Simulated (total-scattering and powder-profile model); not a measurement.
# Peak widths in the powder pattern of BaGaH₅: size and strain

BaGaH₅ (space group Pmn2₁, No. 31); a = 5.011 Å, b = 8.666 Å and c = 4.586 Å (computed by DFT). The lines were simulated for Cu Kα₁ and Kα₂ radiation with everything equal but the crystallites: large ones, ones of 100 nm and 50 nm, and ones with a microstrain of 0.2 %. The left panel shows the shape that the simulation gives one line, without its neighbours; the right one shows the widths of all lines. All widths are those of the Kα₁ line alone; the Kα₂ line beside it widens the peak that is measured.

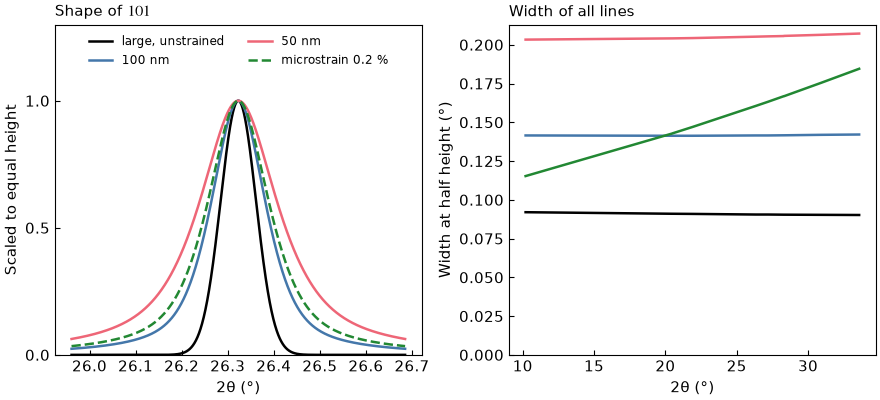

(101) at 26.3° is 0.090° wide for large, unstrained crystallites, which is the instrument's share, and 0.205° for crystallites of 50 nm. Scherrer's formula D = 0.9λ/(β cos θ), with the difference of 0.115° as β, gives 71 nm against the 50 nm put in; the two widths don't simply add, since the instrument's part is Gaussian and that of the size Lorentzian. Microstrain, a spread of the lattice constants, broadens lines by 4ε tan θ and so acts most at high angles (0.115° to 0.184° wide over this range at 0.2 %), while the size broadens them by 1/cos θ, nearly evenly at low angles. That difference tells the two apart. The run says nothing on whether this crystal structure is the stable one.
